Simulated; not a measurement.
# Quasi-harmonic thermodynamics of BeTe (F-43m), part 3 of 3

Wanted: α(T), C_P(T) and B(T) of BeTe in the quasi-harmonic approximation.

Experimental results on record:
- bulk modulus 67 GPa near room temperature (given in “High-Throughput Prediction of Finite-Temperature Properties using the Quasi-Harmonic Approximation”, 2016, arXiv:1603.06924)

DFT RPBE, scalar-relativistic, plane waves, PAW.

So far, isothermal bulk modulus at 298 K (GPa): step 7 (phonons on strained cells, q-mesh 2×2×2) 50.2. The relaxed cell has a = 5.717 Å (conventional setting).

The database entry behind the starting cell differs from later determinations by our own check (an axis about 1.5 % short against later determinations), so it need not match the best structure at ambient conditions.

### Step 8. The quasi-harmonic study, q-mesh 4×4×4

The study relaxes the crystal at several strains, solves the phonons on some of them and minimises the free energy at each temperature (static energy, vibrations, the electrons in a metal, and PV under a set pressure); the q-mesh sets how far the force constants reach.

Input file input.yaml:

```yaml
crystal:
  lattice:
    - [0.0, 2.8584041498, 2.8584041498]
    - [2.8584041498, 0.0, 2.8584041498]
    - [2.8584041498, 2.8584041498, 0.0]
  atoms:
    - { symbol: Be, position: [0.0, 0.0, 0.0] }
    - { symbol: Te, position: [0.25, 0.25, 0.25] }
kpoints:
  mp_grid: { grid: [8, 8, 8] }
hamiltonian:
  xc: rpbe
scf:
  occupations: { method: fixed }
output:
  eigenvalues: true
phonons:
  method: dfpt
  qmesh: [4, 4, 4]
  temperatures: { t_max: 800.0, t_step: 50 }
  thermal_expansion: {}
```

On the command line:

```bash
> dft run input.yaml --threads 2 --pin off --max-ram 5120MiB --backend cpu --events-out ev --progress --plain --runs-dir out
```

Numbers of over 12 decimals in the logs are rounded to 6 here.

Output:

```text
[...]
Crystal: 2 atoms, lattice volume = 46.709 Å³
Basis set: ecut = 487.2 eV, 1139 PW (Γ), exchange–correlation on 60×60×60 points (8 copies of the dense FFT grid, shifted against one another)
Bands: 13, of which v1, the nominal top of the filled ones, is band 9 counted from 1 (8 counted from 0)
Symmetry: 24 space group operations
[...]
k-points: 29 of 512 (time reversal used)
[...]
SCF iter   1: F=—  HF=-7083.247678 eV  |F-HF|=—  |Δ(HF+E_count)|=         —  Δρ=1.51e-3  dr2=9.56e-4  ethr=1.77e-3  ⟨swp⟩=5.6  Hψ=2057  notcnv=0  defer=41
[...]
SCF iter   8: F=-7083.247991 eV  HF=-7083.247991 eV  |F-HF|=9.09e-13  |Δ(HF+E_count)|=  2.36e-10  Δρ=7.21e-8  dr2=4.62e-12  ethr=1.00e-12  ⟨swp⟩=7.0  Hψ=2412  notcnv=0
SCF 1 converged in 8 iterations: F = -7083.247991 eV  dr2 = 4.62e-12
[...]
relax step   1: F+E_penalty+E_count = -7083.24799083 eV  Δ(F+E_penalty+E_count) = +0.000e0 eV  max|allowed force component| = 1.388e-16 eV/Å  Δτ_max = 0.0000 Å  (8 SCF iters, accepted)
SCF converged after 8 iterations
Free energy (F): -7083.247991 eV
[...]
Internal energy: -7083.247991 eV  (E = F + TS)
E sigma→0 (E₀):  -7083.247991 eV
Fermi energy:    6.910883 eV
[...]
--- Stress (GPa, compression-positive) ---
       -0.005764      -0.000000      -0.000000
       -0.000000      -0.005764       0.000000
       -0.000000       0.000000      -0.005764
  P = ⅓ Tr σ = -0.0058 GPa (-0.058 kbar)
--- Band table (eV; the first three rows and the last of 29) ---
  k-point 0: bands = [... 5 lower, -5.0755, 6.9109, 6.9109, 6.9109, 10.5104, 10.5991, 10.5991, 10.5991]
  k-point 1: bands = [... 5 lower, -4.9376, 5.6650, 6.6958, 6.6958, 10.4298, 10.9214, 10.9214, 11.8450]
  k-point 2: bands = [... 5 lower, -4.5594, 3.7625, 6.2878, 6.2878, 10.1882, 11.4359, 11.4359, 13.7993]
  k-point 28: bands = [... 5 lower, -3.3638, 2.5145, 3.4789, 3.9426, 12.2815, 12.4484, 12.5974, 12.9419]
── thermal expansion: 3 new cells, 3 in all ──
thermal expansion: relaxation of cell 2
thermal expansion: relaxation of cell 3
── thermal expansion: 2 new cells, 5 in all ──
thermal expansion: relaxation of cell 4
thermal expansion: lower-state search of cell 4
thermal expansion: phonons of cell 4
thermal expansion: relaxation of cell 5
thermal expansion: phonons of cell 5
── thermal expansion: 5 new cells, 10 in all ──
thermal expansion: relaxation of cell 6
thermal expansion: relaxation of cell 7
thermal expansion: relaxation of cell 8
thermal expansion: relaxation of cell 9
thermal expansion: relaxation of cell 10
thermal expansion: phonons of cell 6
thermal expansion: phonons of cell 7
--- Relaxed structure (1 steps of the walk, 1 accepted, 0 SCFs on fresh bases) ---
  F+E_penalty+E_count = -7083.24799083 eV   max|allowed force component| = 1.388e-16 eV/Å
  atoms:
    - { symbol: Be, position: [0.0, 0.0, 0.0] }
    - { symbol: Te, position: [0.25, 0.25, 0.25] }
--- Thermal expansion: 10 cells in 3 rounds, 0 GPa ---
  no lower state was reached at cell 4
  without vibrations: a 4.04225, b 4.04225, c 4.04225 Å, V 46.7039 Å³, B 52.65 GPa
  at 0 K: a 4.05390, b 4.05390, c 4.05390 Å, V 47.1089 Å³, B 51.50 GPa
  zero-point expansion: a +0.288, b +0.288, c +0.288, V +0.867 %
[...]
0.00    4.05390    4.05390    4.05390    47.1089 |    0.00    0.00    0.00    0.00 |   14.68 |     0.000     0.000 |    51.50    51.50
   100.00    4.05441    4.05441    4.05441    47.1267 |    3.06    3.06    3.06    9.17 |   20.19 |    22.749    22.737 |    51.35    51.37
   200.00    4.05651    4.05651    4.05651    47.2000 |    7.09    7.09    7.09   21.27 |   24.98 |    35.877    35.746 |    50.81    51.00
   298.15    4.05983    4.05983    4.05983    47.3160 |    9.33    9.33    9.33   28.00 |       - |    42.465    42.131 |    50.11    50.50
   350.00    4.06187    4.06187    4.06187    47.3875 |   10.05   10.05   10.05   30.14 |   29.15 |    44.442    43.991 |    49.71    50.22
   450.00    4.06616    4.06616    4.06616    47.5376 |   10.97   10.97   10.97   32.91 |   30.85 |    46.835    46.152 |    48.92    49.64
   550.00    4.07075    4.07075    4.07075    47.6990 |   11.59   11.59   11.59   34.77 |   32.14 |    48.257    47.339 |    48.10    49.04
   650.00    4.07558    4.07558    4.07558    47.8687 |   12.07   12.07   12.07   36.20 |   33.20 |    49.211    48.050 |    47.27    48.41
   750.00    4.08058    4.08058    4.08058    48.0453 |   12.48   12.48   12.48   37.43 |   34.11 |    49.918    48.507 |    46.43    47.78
   800.00    4.08315    4.08315    4.08315    48.1360 |   12.66   12.66   12.66   37.99 |   34.53 |    50.215    48.675 |    46.00    47.46
[...]
vibrations' free energy: its fit passes through its cells
  the electrons' free energy at temperature is not in it: every band gap is over 0.83 eV
  free energies summed between the sampled wave vectors
[...]
band gaps on the cells' k-points are 2.120 to 2.332 eV
```

Run time: 13 min. Hardware: 2 threads of Arm Neoverse V2, shared host; peak memory 1.2 GiB.

This step gave:

```
volume expansion coefficient at 298 K            : 28.00 1e-6/K
C_P at 298 K                                     : 21.23 J/mol-atom/K
entropy at 298 K                                 : 27.35 J/mol-atom/K
isothermal bulk modulus at 298 K                 : 50.11 GPa
Grüneisen parameter at 298 K                     : 0.9489
volume at 298 K                                  : 23.66 Å³/atom
principal linear expansion coefficients at 298 K : 9.334, 9.334, 9.334 1e-6/K
```

Strained cells of the study; zero-point energy where phonons were solved; the pressures are stresses at a fixed cutoff and can carry an offset from the finite basis. Expansion cells, by row:

| cell | \|a\| (Å) | \|b\| (Å) | \|c\| (Å) | V (Å³/atom) | E - E_lowest (meV/atom) | pressure, compression positive (GPa) | gap (eV) | zero-point energy (meV/atom) |
| --- | --- | --- | --- | --- | --- | --- | --- | --- |
| 1 | 4.042 | 4.042 | 4.042 | 23.35 | 0 | -0.012 | 2.193 | - |
| 2 | 4.075 | 4.075 | 4.075 | 23.92 | 2.176 | -1.21 | 2.249 | - |
| 3 | 4.01 | 4.01 | 4.01 | 22.8 | 2.206 | 1.308 | 2.135 | - |
| 4 | 4.043 | 4.043 | 4.043 | 23.36 | 0 | -0.016 | 2.193 | 50.06 |
| 5 | 4.063 | 4.063 | 4.063 | 23.71 | 0.871 | -0.78 | 2.229 | 49.07 |
| 6 | 4.079 | 4.079 | 4.079 | 24 | 2.817 | -1.369 | 2.257 | 48.28 |
| 7 | 4.098 | 4.098 | 4.098 | 24.33 | 6.254 | -1.991 | 2.287 | 47.4 |
| 8 | 4.002 | 4.002 | 4.002 | 22.67 | 3.46 | 1.655 | 2.12 | - |
| 9 | 4.022 | 4.022 | 4.022 | 23.01 | 0.844 | 0.795 | 2.157 | - |
| 10 | 4.126 | 4.126 | 4.126 | 24.83 | 13.84 | -2.859 | 2.332 | - |

Quasi-harmonic; a, b, c are the run's own cell vectors. Expansion, by row:

| T (K) | a (Å) | b (Å) | c (Å) | alpha (deg) | beta (deg) | gamma (deg) | cell volume (Å³/cell) | alpha_a (1e-6/K) | alpha_b (1e-6/K) | alpha_c (1e-6/K) | alpha_V (1e-6/K) | C_P (J/mol-atom/K) | C_V (J/mol-atom/K) | S (J/mol-atom/K) | B_T (GPa) | B_S (GPa) | Grueneisen | extrapolation | fit error (1e-6/K) |
| --- | --- | --- | --- | --- | --- | --- | --- | --- | --- | --- | --- | --- | --- | --- | --- | --- | --- | --- | --- |
| 0 | 4.054 | 4.054 | 4.054 | 60 | 60 | 60 | 47.11 | 0 | 0 | 0 | 0 | 0 | 0 | 0 | 51.5 | 51.5 | - | 0 | 0 |
| 50 | 4.054 | 4.054 | 4.054 | 60 | 60 | 60 | 47.11 | 1.24 | 1.24 | 1.24 | 3.72 | 6.392 | 6.392 | 3.258 | 51.47 | 51.48 | 0.425 | 0 | 0 |
| 100 | 4.054 | 4.054 | 4.054 | 60 | 60 | 60 | 47.13 | 3.06 | 3.06 | 3.06 | 9.17 | 11.38 | 11.37 | 9.404 | 51.35 | 51.37 | 0.587 | 0 | 0 |
| 150 | 4.055 | 4.055 | 4.055 | 60 | 60 | 60 | 47.16 | 5.24 | 5.24 | 5.24 | 15.71 | 15.08 | 15.05 | 14.74 | 51.12 | 51.21 | 0.758 | 0 | 0 |
| 200 | 4.057 | 4.057 | 4.057 | 60 | 60 | 60 | 47.2 | 7.09 | 7.09 | 7.09 | 21.27 | 17.94 | 17.87 | 19.49 | 50.81 | 51 | 0.859 | 0 | 0.01 |
| 250 | 4.058 | 4.058 | 4.058 | 60 | 60 | 60 | 47.26 | 8.42 | 8.42 | 8.42 | 25.27 | 19.92 | 19.8 | 23.72 | 50.46 | 50.76 | 0.916 | 0 | 0.01 |
| 298.1 | 4.06 | 4.06 | 4.06 | 60 | 60 | 60 | 47.32 | 9.33 | 9.33 | 9.33 | 28 | 21.23 | 21.07 | 27.35 | 50.11 | 50.5 | 0.949 | 0 | 0.01 |
| 300 | 4.06 | 4.06 | 4.06 | 60 | 60 | 60 | 47.32 | 9.36 | 9.36 | 9.36 | 28.09 | 21.27 | 21.11 | 27.48 | 50.09 | 50.49 | 0.95 | 0 | 0.01 |
| 350 | 4.062 | 4.062 | 4.062 | 60 | 60 | 60 | 47.39 | 10.05 | 10.05 | 10.05 | 30.14 | 22.22 | 22 | 30.84 | 49.71 | 50.22 | 0.972 | 0 | 0.01 |
| 400 | 4.064 | 4.064 | 4.064 | 60 | 60 | 60 | 47.46 | 10.56 | 10.56 | 10.56 | 31.69 | 22.91 | 22.62 | 33.85 | 49.32 | 49.93 | 0.987 | 0 | 0.01 |
| 450 | 4.066 | 4.066 | 4.066 | 60 | 60 | 60 | 47.54 | 10.97 | 10.97 | 10.97 | 32.91 | 23.42 | 23.08 | 36.58 | 48.92 | 49.64 | 0.999 | 0 | 0.01 |
| 500 | 4.068 | 4.068 | 4.068 | 60 | 60 | 60 | 47.62 | 11.31 | 11.31 | 11.31 | 33.92 | 23.81 | 23.41 | 39.07 | 48.51 | 49.34 | 1.008 | 0 | 0.01 |
| 550 | 4.071 | 4.071 | 4.071 | 60 | 60 | 60 | 47.7 | 11.59 | 11.59 | 11.59 | 34.77 | 24.13 | 23.67 | 41.35 | 48.1 | 49.04 | 1.015 | 0 | 0.01 |
| 600 | 4.073 | 4.073 | 4.073 | 60 | 60 | 60 | 47.78 | 11.84 | 11.84 | 11.84 | 35.52 | 24.39 | 23.87 | 43.46 | 47.69 | 48.73 | 1.021 | 0 | 0.01 |
| 650 | 4.076 | 4.076 | 4.076 | 60 | 60 | 60 | 47.87 | 12.07 | 12.07 | 12.07 | 36.2 | 24.61 | 24.02 | 45.42 | 47.27 | 48.41 | 1.027 | 0 | 0.01 |
| 700 | 4.078 | 4.078 | 4.078 | 60 | 60 | 60 | 47.96 | 12.28 | 12.28 | 12.28 | 36.83 | 24.79 | 24.15 | 47.25 | 46.85 | 48.1 | 1.032 | 0 | 0.02 |
| 750 | 4.081 | 4.081 | 4.081 | 60 | 60 | 60 | 48.05 | 12.48 | 12.48 | 12.48 | 37.43 | 24.96 | 24.25 | 48.97 | 46.43 | 47.78 | 1.037 | 0 | 0.02 |
| 800 | 4.083 | 4.083 | 4.083 | 60 | 60 | 60 | 48.14 | 12.66 | 12.66 | 12.66 | 37.99 | 25.11 | 24.34 | 50.59 | 46 | 47.46 | 1.041 | 0 | 0.03 |

The expansion coefficient by temperature; values in 1e-6/K:

| temperature (K) | volume | principal 1 |
| --- | --- | --- |
| 0 | 0 | 0 |
| 50 | 3.72 | 1.24 |
| 100 | 9.17 | 3.06 |
| 150 | 15.7 | 5.24 |
| 200 | 21.3 | 7.09 |
| 250 | 25.3 | 8.42 |
| 298 | 28 | 9.33 |
| 300 | 28.1 | 9.36 |
| 350 | 30.1 | 10.1 |
| 400 | 31.7 | 10.6 |
| 450 | 32.9 | 11.0 |
| 500 | 33.9 | 11.3 |
| 550 | 34.8 | 11.6 |
| 600 | 35.5 | 11.8 |
| 650 | 36.2 | 12.1 |
| 700 | 36.8 | 12.3 |
| 750 | 37.4 | 12.5 |
| 800 | 38.0 | 12.7 |

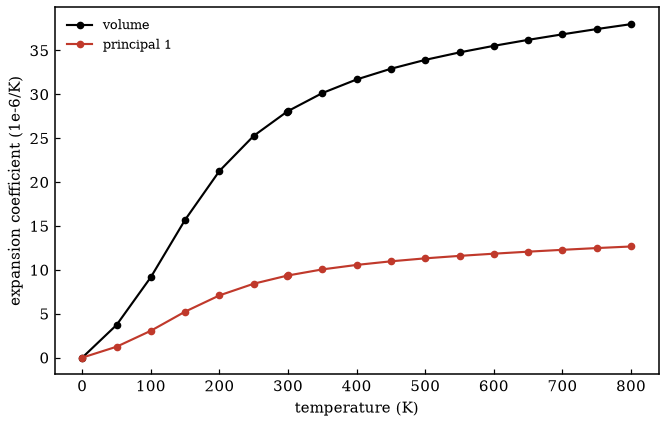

Expansion coefficient against temperature.

Changing the q-mesh (2×2×2 → 4×4×4) takes the volume expansion at 298 K from 25.1 to 28.0 × 10⁻⁶/K and B_T from 50.2 to 50.1 GPa.

### Step 9. Results

| Quantity | Value |
| --- | --- |
| settings of these figures | RPBE, 487.2 eV, k 8×8×8, q 4×4×4 |
| volume expansion coefficient at 298 K | 28.00 1e-6/K |
| C_P at 298 K | 21.23 J/mol-atom/K |
| entropy at 298 K | 27.35 J/mol-atom/K |
| isothermal bulk modulus at 298 K | 50.11 GPa |
| Grüneisen parameter at 298 K | 0.9489 |
| volume at 298 K | 23.66 Å³/atom |
| principal linear expansion coefficients at 298 K | 9.334, 9.334, 9.334 1e-6/K |

In words: Near room temperature BeTe expands by 28.0 × 10⁻⁶/K in volume by RPBE, with C_P = 21.2 J/(mol K) per mole of atoms and B_T = 50.1 GPa. C_P at room temperature is 85 % of the classical 3R an atom, so the stiffest modes are still partly frozen out. A measured bulk modulus near room temperature is 67 GPa (arXiv:1603.06924); the calculated 50.1 GPa differs by -25 %. The table does not say whether its value is isothermal or adiabatic. Changing the q-mesh moves the volume expansion at 298 K between 25.1 and 28.0 × 10⁻⁶/K, while the CPU time spans a factor of 4.9. The interpolation has no quadrupole term, so branches near the zone centre are less sure, since this crystal has sites that are not centres of inversion. The PAW files were made for PBE and are used here under another functional, for which the program regenerates the frozen cores. The cell of these runs is 10 % larger in volume than the database cell; frequencies and all that rests on them shift with it.

[Logs are printed without paths, hosts, clocks, repeated set-up lines and the standing remarks that a program may print on its own settings, such as how far it seeks lower states.]

[Hosts, paths, dates, database ids (printed as entryN), source tags and the programs' standing remarks are cut or masked in the printed files.]

[A step with changed settings may run another functional than the one named; its input shows which.]
